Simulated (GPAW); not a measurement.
**MgO (Periclase): what the settings do to the optical spectrum**

Settings are changed, step by step, from a base run on MgO (Periclase). The cell comes from an older database entry, whose edges can differ from later determinations, mostly by under a per cent.

Calculated with GPAW 26.7.0; DFT, PBE, plane-wave PAW (GPAW data sets), scalar-relativistic, RPA, optical limit.

The database entry behind the starting cell differs from later determinations by our own check (about 0.1 % long), so it need not match the best structure at ambient conditions.

### Step 1. Set-up

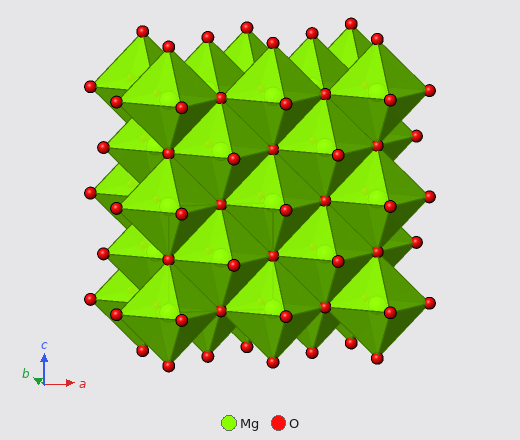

Start, viewed slightly off an axis; magnesium green, oxygen red. 2×1×2 cells are drawn. This picture shows the conventional cell, with its axes. Some periodic images of atoms are drawn too.

Structure file:

```cif
data_structure
_symmetry_space_group_name_H-M 'P 1'
_symmetry_Int_Tables_number 1
_cell_length_a 2.9819
_cell_length_b 2.9819
_cell_length_c 2.9819
_cell_angle_alpha 60.000
_cell_angle_beta 60.000
_cell_angle_gamma 60.000
_cell_volume 18.75
loop_
_atom_site_label
_atom_site_type_symbol
_atom_site_fract_x
_atom_site_fract_y
_atom_site_fract_z
_atom_site_occupancy
Mg1 Mg 0.00000 0.00000 0.00000 1
O2 O 0.50000 0.50000 0.50000 1
```

### Step 2. Ground state

The self-consistent density comes first; it also tells whether there is a gap, which decides the occupations and the need for a Drude term.

This step: DFT, PBE, plane-wave PAW (GPAW data sets), scalar-relativistic, ground state (GPAW 26.7.0).

gs.py

```python
from ase import Atoms
from ase.dft.bandgap import bandgap
from gpaw import GPAW, PW, FermiDirac

atoms = Atoms(['Mg', 'O'],
              cell=[[0.000000000000, 2.108500000000, 2.108500000000],
                    [2.108500000000, 0.000000000000, 2.108500000000],
                    [2.108500000000, 2.108500000000, 0.000000000000]],
              scaled_positions=[[0.000000000000, 0.000000000000, 0.000000000000],
                                [0.500000000000, 0.500000000000, 0.500000000000]],
              pbc=[True, True, True])
atoms.calc = GPAW(mode=PW(550), xc='PBE', kpts={'size': (10, 10, 10), 'gamma': True},
                  occupations=FermiDirac(0.05), maxiter=150, txt='gs.txt')
print('energy (eV)', atoms.get_potential_energy())
print('Fermi level (eV)', atoms.calc.get_fermi_level())
print('valence electrons', atoms.calc.get_number_of_electrons())
print('gap (eV)', bandgap(atoms.calc, output=None)[0])
print('direct gap (eV)', bandgap(atoms.calc, direct=True, output=None)[0])
atoms.calc.write('gs.gpw')
```

On the command line:

```
$ OMP_NUM_THREADS=1 python gs.py
```

Numbers of over 12 decimals in the logs are rounded to 6 here.

The log of the run:

```text
__  _  _
 | _ |_)|_||  |
 |__||  | ||/\| - 26.7.0

Versions:
  Python: 3.12.14
  ASE:    3.29.0
  Numpy:  2.5.5
  Scipy:  1.18.1
  Libxc:  7.0.0

Input parameters:
  mode=PW(ecut=550.0),
  kpts=MonkhorstPack(size=(10, 10, 10), gamma=True),
  maxiter=150,
  occupations=Occupations(name='fermi-dirac', width=0.05, fixmagmom=False),
  xc=XC(name='PBE')

Diagonalizing LCAO Hamiltonian
Converting LCAO to pw mode

[...]
|          1 |       -34.298 |     2.000 |
|          2 |       -34.298 |     2.000 |
[...]
|         10 |        29.145 |     0.000 |
|         11 |        29.145 |     0.000 |

Gap: 4.715 eV
Transition (v -> c):
  (s=0, k=0, n=7, [0.00, 0.00, 0.00]) -> (s=0, k=0, n=8, [0.00, 0.00, 0.00])
No difference between direct/indirect transitions

--- standard output ---
energy (eV) -12.015066
Fermi level (eV) 5.820911
valence electrons 16.0
gap (eV) 4.715153
direct gap (eV) 4.715153
[key lines of the parts left out:]
Converged in 8 steps
Free energy:     -12.015066
dipole moment: (-6.047628, -6.047628, -6.047628)  # |e|*Ang
```

The job ended after 15 s (1 thread of Arm Neoverse N1, shared host; peak memory 0.13 GiB).

Read-outs, printed or worked out from the files:

- energy: -12.02 eV
- Fermi energy: 5.821 eV
- gap on the k-mesh: 4.715 eV
- direct gap on the mesh: 4.715 eV
- electrons: 16

There is a gap, 4.72 eV on this mesh (points off the mesh can give less), so no carriers' term is needed.

### Step 3. Bands for the response

The response needs many more empty bands than the density does.

This step: DFT, PBE, plane-wave PAW (GPAW data sets), scalar-relativistic, bands at fixed density (GPAW 26.7.0).

nscf.py

```python
from ase.dft.bandgap import bandgap
from gpaw import GPAW, FermiDirac

calc = GPAW('gs.gpw').fixed_density(kpts={'size': (17, 17, 17), 'gamma': True}, nbands=28, convergence={'bands': 22},
                                    occupations=FermiDirac(0.001), txt='nscf.txt')
print('gap (eV)', bandgap(calc, output=None)[0])
print('direct gap (eV)', bandgap(calc, direct=True, output=None)[0])
print('top band over the Fermi level (eV)', min(calc.get_eigenvalues(kpt=k)[21] for k in range(len(calc.get_ibz_k_points()))) - calc.get_fermi_level())
calc.write('full.gpw', mode='all')
```

On the command line:

```
$ OMP_NUM_THREADS=1 python nscf.py
```

The log of the run:

```text
Diagonalizing LCAO Hamiltonian
Converting LCAO to pw mode
convergence criteria:
- Maximum integral of absolute [eigenst]ate change: 4e-08 eV^2 / valence electron
maximum number of iterations: 150

SCF iterations
|iter     |      energy | eigst |  dens |
|iter:   1||             | +3.06 |       |
|iter:   2||             | +1.22 |       |
|iter:   3||             | -0.43 |       |
|iter:   4||             | -2.56 |       |
|iter:   5||             | -4.05 |       |
|iter:   6||             | -6.14 |       |
|iter:   7||             | -7.38 |       |
|iter:   8||             | -8.10c|       |
SCF steps: 8
  __  _  _
 | _ |_)|_||  |
 |__||  | ||/\| - 26.7.0

Versions:
  Python: 3.12.14
  ASE:    3.29.0
  Numpy:  2.5.5
  Scipy:  1.18.1
  Libxc:  7.0.0

Input parameters:
  mode=PW(ecut=550.0),
  convergence={'bands': 22},
  gpts=array([18, 18, 18]),
  kpts=MonkhorstPack(size=(17, 17, 17), gamma=True),
  maxiter=150,
  nbands=28,
  occupations=Occupations(name='fermi-dirac', width=0.001, fixmagmom=False),
  parallel={},
  xc=XC(name='PBE')

--- standard output ---
gap (eV) 4.715153
direct gap (eV) 4.715153
top band over the Fermi level (eV) 36.542055
```

Elapsed: 83 s, on 1 thread; peak memory 0.19 GiB.

### Step 4. Dielectric function, RPA

Local fields let the induced charge screen the field inside the cell, which as a rule lowers ε, most along directions where the density is uneven.

This step: DFT, PBE, plane-wave PAW (GPAW data sets), scalar-relativistic, RPA, optical limit (GPAW 26.7.0).

df.py

```python
from gpaw.response.df import DielectricFunction

df = DielectricFunction('full.gpw', frequencies={'type': 'nonlinear', 'domega0': 0.03, 'omega2': 8},
                        ecut=70,
                        eta=0.12,
                        nbands=22,
                        txt='df.txt')
for direction in ['x']:
    df.get_dielectric_function(xc='RPA', direction=direction, filename=f'df_{direction}.csv')
```

On the command line:

```
$ OMP_NUM_THREADS=1 python df.py
```

The log of the run:

```text
Using integrator: PointIntegrator
NonLinearFrequencyDescriptor(from 0.000 to 119.164 eV, 555 points)
Nonperiodic BCs:  [False False False]
Using integrator: PointIntegrator
NonLinearFrequencyDescriptor(from 0.000 to 119.164 eV, 555 points)
Nonperiodic BCs:  [False False False]

Calculating chi0 body with:
    Ground state adapter containing:
    Number of spins: 1
    Number of kpoints: 4913
    Number of irreducible kpoints: 165
    Number of completely occupied states: 8
    Number of partially occupied states: 8

    Linear response parametrization:
    q_c: [0.0, 0.0, 0.0]
[...]
Calculating chi0 optical extensions with:
    Ground state adapter containing:
    Number of spins: 1
    Number of kpoints: 4913
    Number of irreducible kpoints: 165
    Number of completely occupied states: 8
    Number of partially occupied states: 8

    Linear response parametrization:
    Number of frequency points: 555
    Planewave cutoff: 70.0
    Number of bands: 22
    Number of planewaves: 27
    Broadening (eta): 0.12
Integrating chi0 head and wings.

Symmetries of q_c:
    Direct symmetries (Uq -> q): 48
    Indirect symmetries (TUq -> q): 0
In total 48 allowed symmetries.

165 groups of equivalent kpoints. 96.641563% reduction.

Integral kind: spectral function wings
```

Elapsed: 18 s, on 1 thread; peak memory 0.22 GiB.

This step gave:

```
electronic dielectric constant ε∞, mean over x, y and z (by symmetry where fewer were run) : 3.025
main peak of Im epsilon, first axis                                                        : 11.16 eV
```

The Im ε, E ∥ x has structure finer than the step of the table below, so its rows give means over 1 eV, whole bins alone (the curve runs from 0 to 14.0 eV). Peaks (eV: height): 8.8: 3.49, 11.2: 4.87.

Values under the direct gap are tails of Lorentzian lines. Im ε, E ∥ x against photon energy; means over each step:

| photon energy (eV) | Im ε, E ∥ x |
| --- | --- |
| 1 | 0.00494 |
| 2 | 0.0110 |
| 3 | 0.0208 |
| 4 | 0.0490 |
| 5 | 0.441 |
| 6 | 0.953 |
| 7 | 1.22 |
| 8 | 1.88 |
| 9 | 3.05 |
| 10 | 2.84 |
| 11 | 3.97 |
| 12 | 2.87 |
| 13 | 2.14 |

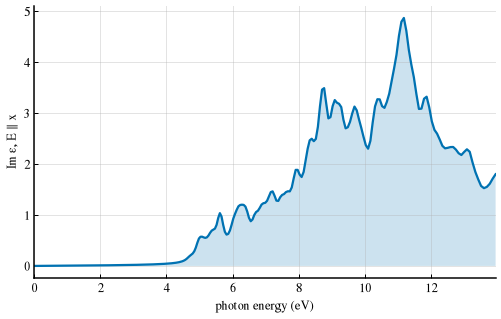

Im ε, E ∥ x against photon energy.

### Step 5. Scissors of 2 eV

The gap is opened by hand; the transitions move up and the static response falls.

df.py: that of step 4 with these lines changed.

```diff
@@ -6,2 +6,3 @@
                         nbands=22,
+                        eshift=2,
                         txt='df.txt')
```

On the command line:

```
$ OMP_NUM_THREADS=1 python df.py
```

The log of the run:

```text
Using integrator: PointIntegrator
NonLinearFrequencyDescriptor(from 0.000 to 119.164 eV, 555 points)
Nonperiodic BCs:  [False False False]
Using integrator: PointIntegrator
NonLinearFrequencyDescriptor(from 0.000 to 119.164 eV, 555 points)
Nonperiodic BCs:  [False False False]

Calculating chi0 body with:
    Ground state adapter containing:
    Number of spins: 1
    Number of kpoints: 4913
    Number of irreducible kpoints: 165
    Number of completely occupied states: 8
    Number of partially occupied states: 8

    Linear response parametrization:
    q_c: [0.0, 0.0, 0.0]
[...]
Calculating chi0 optical extensions with:
    Ground state adapter containing:
    Number of spins: 1
    Number of kpoints: 4913
    Number of irreducible kpoints: 165
    Number of completely occupied states: 8
    Number of partially occupied states: 8

    Linear response parametrization:
    Number of frequency points: 555
    Planewave cutoff: 70.0
    Number of bands: 22
    Number of planewaves: 27
    Broadening (eta): 0.12
Integrating chi0 head and wings.

Symmetries of q_c:
    Direct symmetries (Uq -> q): 48
    Indirect symmetries (TUq -> q): 0
In total 48 allowed symmetries.

165 groups of equivalent kpoints. 96.641563% reduction.

Integral kind: spectral function wings
```

Elapsed: 18 s, on 1 thread; peak memory 0.22 GiB.

Read-outs, printed or worked out from the files:

| Item | Value |
| --- | --- |
| electronic dielectric constant ε∞, mean over x, y and z (by symmetry where fewer were run) | 2.725 |
| main peak of Im epsilon, first axis | 13.16 eV |

The Im ε has structure finer than the step of the table below, so its rows give means over 1 eV, whole bins alone (the curve runs from 0 to 14.0 eV). Peaks (eV: height): base run 8.8: 3.49, 11.2: 4.87; scissors of 2 eV 10.7: 3.52, 13.2: 4.87.

The runs together. Table of Im ε by photon energy; means over each step:

| photon energy (eV) | base run | scissors of 2 eV |
| --- | --- | --- |
| 1 | 0.00494 | 0.00260 |
| 2 | 0.0110 | 0.00549 |
| 3 | 0.0208 | 0.00912 |
| 4 | 0.0490 | 0.0143 |
| 5 | 0.441 | 0.0235 |
| 6 | 0.953 | 0.0512 |
| 7 | 1.22 | 0.443 |
| 8 | 1.88 | 0.954 |
| 9 | 3.05 | 1.22 |
| 10 | 2.84 | 1.88 |
| 11 | 3.97 | 3.05 |
| 12 | 2.87 | 2.85 |
| 13 | 2.14 | 3.98 |

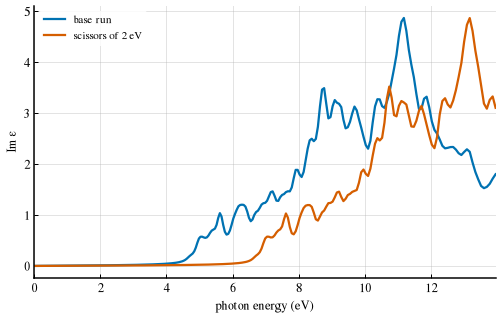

Im ε, plotted against photon energy.

ε∞ goes from 3.02 to 2.73, at about the same cost with the bands' step included (this step alone took 18 s, against 18 s).

### Step 6. Scissors of 3 eV

A scissors shift moves all empty bands up rigidly, as a cheap stand-in for the quasiparticle correction.

df.py: that of step 5 with these lines changed.

```diff
@@ -6,3 +6,3 @@
                         nbands=22,
-                        eshift=2,
+                        eshift=3,
                         txt='df.txt')
```

On the command line:

```
$ OMP_NUM_THREADS=1 python df.py
```

The log of the run:

```text
Using integrator: PointIntegrator
NonLinearFrequencyDescriptor(from 0.000 to 119.164 eV, 555 points)
Nonperiodic BCs:  [False False False]
Using integrator: PointIntegrator
NonLinearFrequencyDescriptor(from 0.000 to 119.164 eV, 555 points)
Nonperiodic BCs:  [False False False]

Calculating chi0 body with:
    Ground state adapter containing:
    Number of spins: 1
    Number of kpoints: 4913
    Number of irreducible kpoints: 165
    Number of completely occupied states: 8
    Number of partially occupied states: 8

    Linear response parametrization:
    q_c: [0.0, 0.0, 0.0]
[...]
Calculating chi0 optical extensions with:
    Ground state adapter containing:
    Number of spins: 1
    Number of kpoints: 4913
    Number of irreducible kpoints: 165
    Number of completely occupied states: 8
    Number of partially occupied states: 8

    Linear response parametrization:
    Number of frequency points: 555
    Planewave cutoff: 70.0
    Number of bands: 22
    Number of planewaves: 27
    Broadening (eta): 0.12
Integrating chi0 head and wings.

Symmetries of q_c:
    Direct symmetries (Uq -> q): 48
    Indirect symmetries (TUq -> q): 0
In total 48 allowed symmetries.

165 groups of equivalent kpoints. 96.641563% reduction.

Integral kind: spectral function wings
```

It took 18 s on 1 thread; peak memory 0.22 GiB.

Read-outs, printed or worked out from the files:

```
electronic dielectric constant ε∞, mean over x, y and z (by symmetry where fewer were run) : 2.610
```

The Im ε has structure finer than the step of the table below, so its rows give means over 1 eV, whole bins alone (the curve runs from 0 to 14.0 eV). Peaks (eV: height): base run 8.8: 3.49, 11.2: 4.87; scissors of 3 eV 11.7: 3.46.

The runs together. Table of Im ε by photon energy; means over each step:

| photon energy (eV) | base run | scissors of 3 eV |
| --- | --- | --- |
| 1 | 0.00494 | 0.00200 |
| 2 | 0.0110 | 0.00418 |
| 3 | 0.0208 | 0.00677 |
| 4 | 0.0490 | 0.0102 |
| 5 | 0.441 | 0.0152 |
| 6 | 0.953 | 0.0242 |
| 7 | 1.22 | 0.0519 |
| 8 | 1.88 | 0.444 |
| 9 | 3.05 | 0.953 |
| 10 | 2.84 | 1.22 |
| 11 | 3.97 | 1.88 |
| 12 | 2.87 | 3.05 |
| 13 | 2.14 | 2.85 |

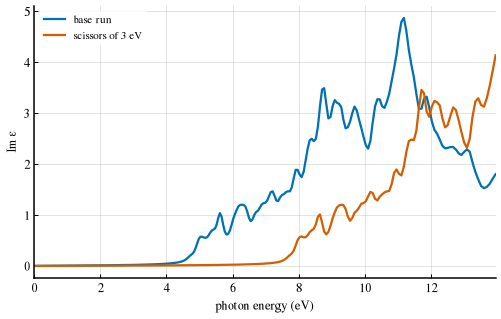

Im ε against photon energy.

ε∞ goes from 3.02 to 2.61, at about the same cost with the bands' step included (this step alone took 18 s, against 18 s).

### Step 7. ALDA kernel

ALDA on top of RPA lets exchange and correlation respond too.

This step: DFT, PBE, plane-wave PAW (GPAW data sets), scalar-relativistic, linear-response TDDFT with the ALDA kernel, optical limit (GPAW 26.7.0).

df.py

```python
from gpaw.response.df import DielectricFunction

df = DielectricFunction('full.gpw', frequencies={'type': 'nonlinear', 'domega0': 0.03, 'omega2': 8},
                        ecut=70,
                        eta=0.12,
                        nbands=22,
                        txt='df.txt')
for direction in ['x']:
    df.get_dielectric_function(xc='ALDA', direction=direction, filename=f'df_{direction}.csv')
```

On the command line:

```
$ OMP_NUM_THREADS=1 python df.py
```

The log of the run:

```text
Using integrator: PointIntegrator
NonLinearFrequencyDescriptor(from 0.000 to 119.164 eV, 555 points)
Nonperiodic BCs:  [False False False]
Using integrator: PointIntegrator
NonLinearFrequencyDescriptor(from 0.000 to 119.164 eV, 555 points)
Nonperiodic BCs:  [False False False]

Calculating chi0 body with:
    Ground state adapter containing:
    Number of spins: 1
    Number of kpoints: 4913
    Number of irreducible kpoints: 165
    Number of completely occupied states: 8
    Number of partially occupied states: 8

    Linear response parametrization:
    q_c: [0.0, 0.0, 0.0]
[...]
Calculating chi0 optical extensions with:
    Ground state adapter containing:
    Number of spins: 1
    Number of kpoints: 4913
    Number of irreducible kpoints: 165
    Number of completely occupied states: 8
    Number of partially occupied states: 8

    Linear response parametrization:
    Number of frequency points: 555
    Planewave cutoff: 70.0
    Number of bands: 22
    Number of planewaves: 27
    Broadening (eta): 0.12
Integrating chi0 head and wings.

Symmetries of q_c:
    Direct symmetries (Uq -> q): 48
    Indirect symmetries (TUq -> q): 0
In total 48 allowed symmetries.

165 groups of equivalent kpoints. 96.641563% reduction.

Integral kind: spectral function wings
```

Run time: 19 s. Hardware: 1 thread; peak memory 0.31 GiB.

This step gave:

```
electronic dielectric constant ε∞, mean over x, y and z (by symmetry where fewer were run) : 3.107
main peak of Im epsilon, first axis                                                        : 11.12 eV
```

The Im ε has structure finer than the step of the table below, so its rows give means over 1 eV, whole bins alone (the curve runs from 0 to 14.0 eV). Peaks (eV: height): base run 8.8: 3.49, 11.2: 4.87; ALDA kernel 8.7: 3.84, 11.1: 4.97.

The runs together. Table of Im ε by photon energy; means over each step:

| photon energy (eV) | base run | ALDA kernel |
| --- | --- | --- |
| 1 | 0.00494 | 0.00526 |
| 2 | 0.0110 | 0.0118 |
| 3 | 0.0208 | 0.0222 |
| 4 | 0.0490 | 0.0523 |
| 5 | 0.441 | 0.470 |
| 6 | 0.953 | 1.02 |
| 7 | 1.22 | 1.33 |
| 8 | 1.88 | 2.10 |
| 9 | 3.05 | 3.28 |
| 10 | 2.84 | 2.98 |
| 11 | 3.97 | 4.09 |
| 12 | 2.87 | 2.81 |
| 13 | 2.14 | 2.13 |

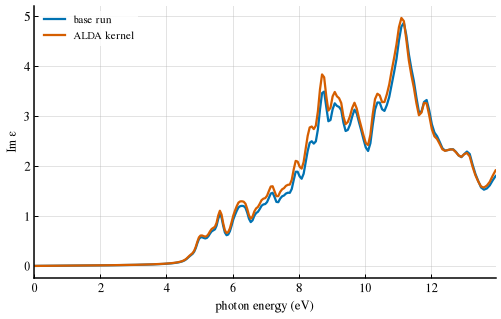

Im ε, plotted against photon energy.

ε∞ goes from 3.02 to 3.11 and the main peak goes from 11.2 to 11.1 eV, at about the same cost with the bands' step included (this step alone took 19 s, against 18 s).

### Step 8. ALDA kernel with scissors of 0.5 eV

df.py: that of step 7 with these lines changed.

```diff
@@ -6,2 +6,3 @@
                         nbands=22,
+                        eshift=0.5,
                         txt='df.txt')
```

On the command line:

```
$ OMP_NUM_THREADS=1 python df.py
```

The log of the run:

```text
Using integrator: PointIntegrator
NonLinearFrequencyDescriptor(from 0.000 to 119.164 eV, 555 points)
Nonperiodic BCs:  [False False False]
Using integrator: PointIntegrator
NonLinearFrequencyDescriptor(from 0.000 to 119.164 eV, 555 points)
Nonperiodic BCs:  [False False False]

Calculating chi0 body with:
    Ground state adapter containing:
    Number of spins: 1
    Number of kpoints: 4913
    Number of irreducible kpoints: 165
    Number of completely occupied states: 8
    Number of partially occupied states: 8

    Linear response parametrization:
    q_c: [0.0, 0.0, 0.0]
[...]
Calculating chi0 optical extensions with:
    Ground state adapter containing:
    Number of spins: 1
    Number of kpoints: 4913
    Number of irreducible kpoints: 165
    Number of completely occupied states: 8
    Number of partially occupied states: 8

    Linear response parametrization:
    Number of frequency points: 555
    Planewave cutoff: 70.0
    Number of bands: 22
    Number of planewaves: 27
    Broadening (eta): 0.12
Integrating chi0 head and wings.

Symmetries of q_c:
    Direct symmetries (Uq -> q): 48
    Indirect symmetries (TUq -> q): 0
In total 48 allowed symmetries.

165 groups of equivalent kpoints. 96.641563% reduction.

Integral kind: spectral function wings
```

Wall time 18 s (1 thread); peak memory 0.31 GiB.

Numbers from this step:

| Quantity | Value |
| --- | --- |
| electronic dielectric constant ε∞, mean over x, y and z (by symmetry where fewer were run) | 3.015 |
| main peak of Im epsilon, first axis | 11.62 eV |

(Continued in part 2 of 2.)

[Machine, clock and banner lines and Python warnings are left out of the logs.]

[Logs are printed without paths, hosts, clocks, repeated set-up lines and the standing remarks that a program may print on its own settings, such as how far it seeks lower states.]

[Hosts, paths, dates, database ids (printed as entryN), source tags and the programs' standing remarks are cut or masked in the printed files.]
